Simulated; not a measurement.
## Cr3Rh (space group Pm-3n, No. 223): the states at the Fermi level

Input

```yaml
crystal:
  lattice:
    - [4.63773, 0.0, 0.0]
    - [0.0, 4.63773, 0.0]
    - [0.0, 0.0, 4.63773]
  atoms:
    - { symbol: Cr, position: [0.25, 0.0, 0.5] }
    - { symbol: Cr, position: [0.75, 0.0, 0.5] }
    - { symbol: Cr, position: [0.0, 0.5, 0.25] }
    - { symbol: Cr, position: [0.0, 0.5, 0.75] }
    - { symbol: Cr, position: [0.5, 0.75, 0.0] }
    - { symbol: Cr, position: [0.5, 0.25, 0.0] }
    - { symbol: Rh, position: [0.0, 0.0, 0.0] }
    - { symbol: Rh, position: [0.5, 0.5, 0.5] }
basis:
  ecutwfc: 420
kpoints:
  mp_grid: { grid: [8, 8, 8] }
hamiltonian:
  xc: pbe
  pseudopotentials: { kind: paw }
scf:
  occupations: { method: gaussian, width: 0.05 }
output:
  forces: true
  eigenvalues: true
  eigenstates:
    nscf_kmesh: { grid: [24, 24, 24] }
    top_band: c6
    de_dk: true
    localisation: true
  stress: true
checkpoint:
  write: ck
  compress: false
  write_wavefunctions: false
  write_every: 100000
```

Run with:

```sh
dft run input.yaml --threads 2 --pin off --max-ram 5120MiB --backend cpu --events-out ev --progress --plain --runs-dir out
```

These are results of DFT PBE, scalar-relativistic, plane waves, PAW; levels and slopes on a dense k mesh at the converged density, not measurements. No spin polarisation. The levels come from a k mesh of 24×24×24 points. Unrelaxed database geometry. The cell comes from a database of computed structures, not from a measurement.

## 1. The sheets

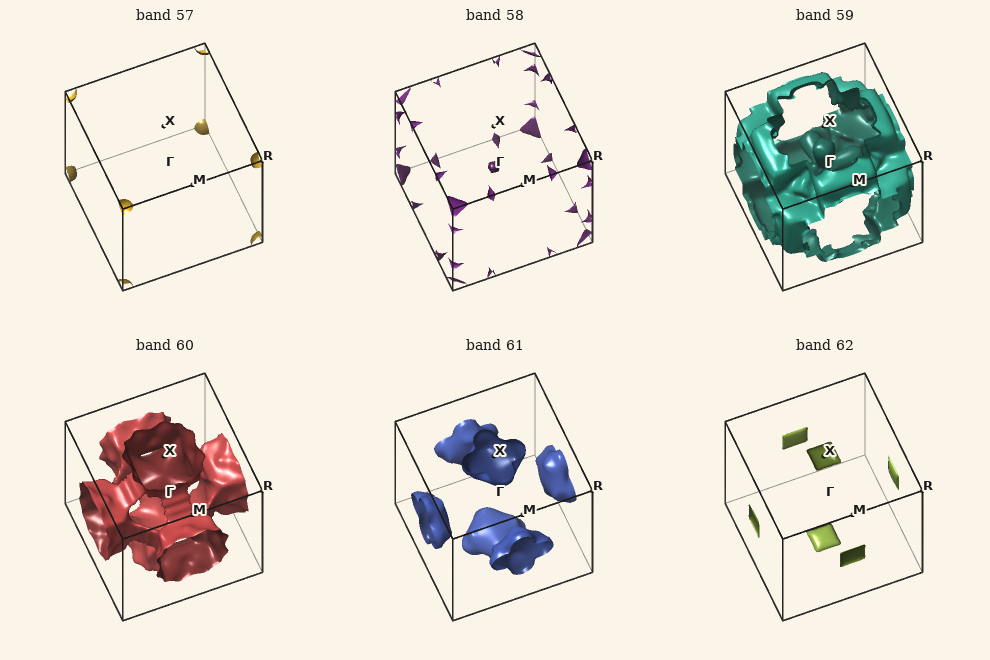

The figure shows the computed Fermi surface of this crystal. Each panel holds one band. The brighter face of a sheet looks towards empty states.

Summarise the topology of this Fermi surface.

Answer. Six bands cross the Fermi level; this is a three-dimensional metal.

Band 57: one hole pocket centred at R (0.21 % of the zone).
Band 58: one hole pocket centred at R (0.31 % of the zone) and specks under 0.04 % of the zone, which the mesh doesn't resolve and which may come from the interpolation.
Band 59: one hole pocket centred at Γ (2.0 % of the zone) and an open network that joins neighbouring zones in all directions (the band is filled at X and empty at Γ, R and M).
Band 60: an open electron network that joins neighbouring zones in all directions (22 % of the zone).
Band 61: three electron pockets centred at X (each 2.8 % of the zone).
Band 62: three electron pockets centred at X (each 0.09 % of the zone).
A pocket cut by a face of the zone is counted once with the part on the opposite face.
The shape of the surface of band 60 changes its kind within 0.04 eV of this level, so small parts may appear, vanish, join or separate.

What does the calculation give for N(E_F) and the Drude plasma frequency?

Answer. The density of states at the Fermi level is 13 states/eV per primitive cell. The intraband plasma frequency is 3.2 eV in all directions.

## 2. Speeds

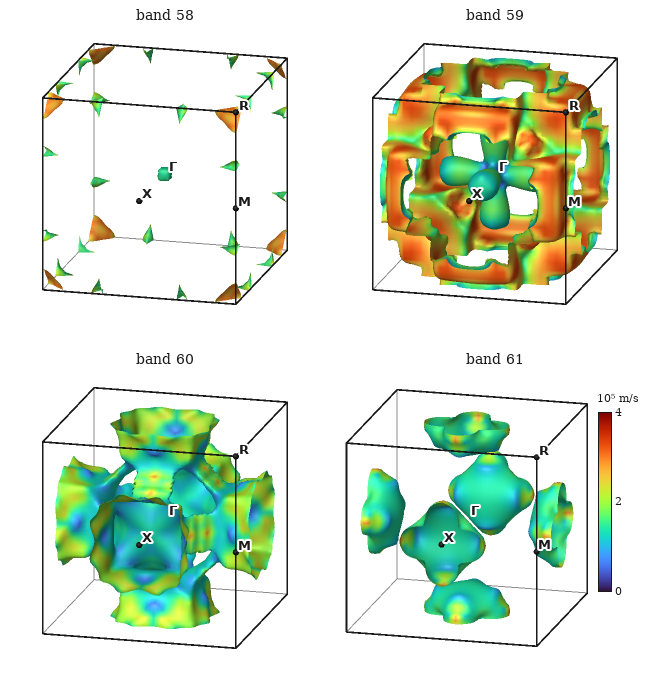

Fermi surface of this crystal (the four sheets of greatest area among six bands), coloured by the Fermi speed.

How fast are the electrons on each sheet?

Answer. Band 58: 1.5 to 3.1 × 10⁵ m/s over most of the sheet, 2.1 × 10⁵ m/s on average over states. Band 59: 1.3 to 3.2 × 10⁵ m/s over most of the sheet, 2.2 × 10⁵ m/s on average over states. Band 60: 0.94 to 2.3 × 10⁵ m/s over most of the sheet, 1.5 × 10⁵ m/s on average over states. Band 61: 1.0 to 2.5 × 10⁵ m/s over most of the sheet, 1.5 × 10⁵ m/s on average over states.

## 3. Weight on the atoms

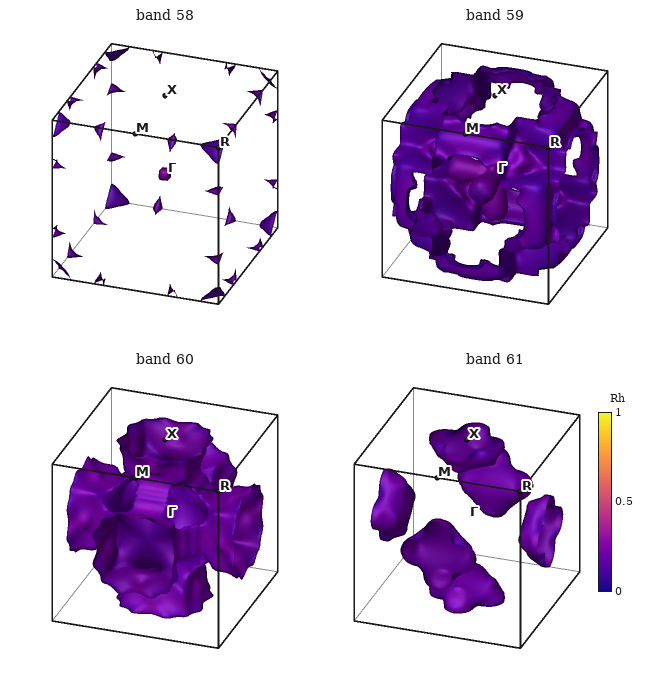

Fermi surface of this crystal (the four sheets of greatest area among six bands), coloured by the weight of the states on Rh (Voronoi cells).

How much Rh character do the sheets have, and what else?

Answer. Band 58: Cr (81 %) and Rh (19 %). Band 59: Cr (81 %) and Rh (19 %). Band 60: Cr (79 %) and Rh (21 %). Band 61: Cr (80 %) and Rh (20 %).

## 4. Cuts and bands

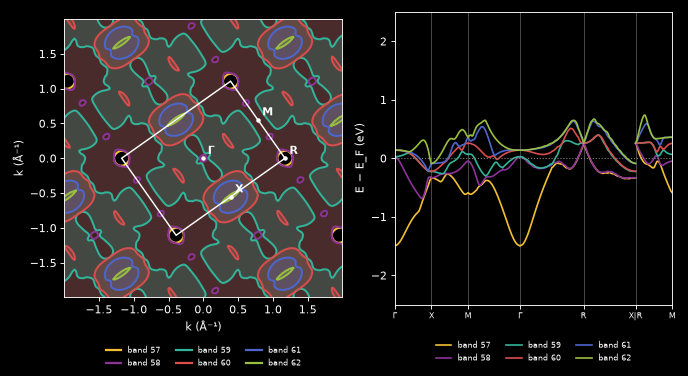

This crystal: cut through the Fermi surface in the plane through Γ, R and M, filled states shaded, and the bands that cross the Fermi level.

Give each band's level at the labelled points, in eV from the Fermi level.

Answer.
```tsv
band	Γ	R	M	X
band 57	−1.50	+0.26	−0.59	−0.33
band 58	+0.03	+0.26	−0.05	−0.33
band 59	+0.03	+0.26	+0.07	−0.22
band 60	+0.14	+0.26	+0.25	−0.22
band 61	+0.14	+0.26	+0.36	−0.09
band 62	+0.14	+0.26	+0.36	−0.09
```

Negative values are filled states.

Spin-orbit coupling is left out; with Rh it can split, shift or remove sheets. A magnetic state wasn't tried and may lie lower. Necks and pockets thinner than about two mesh steps aren't resolved, so separate pockets may in truth be joined.

The run (self-consistency and the dense mesh) took 2.8 min on 2 threads of Arm Neoverse N1, on a shared host, peak memory 1.4 GiB.
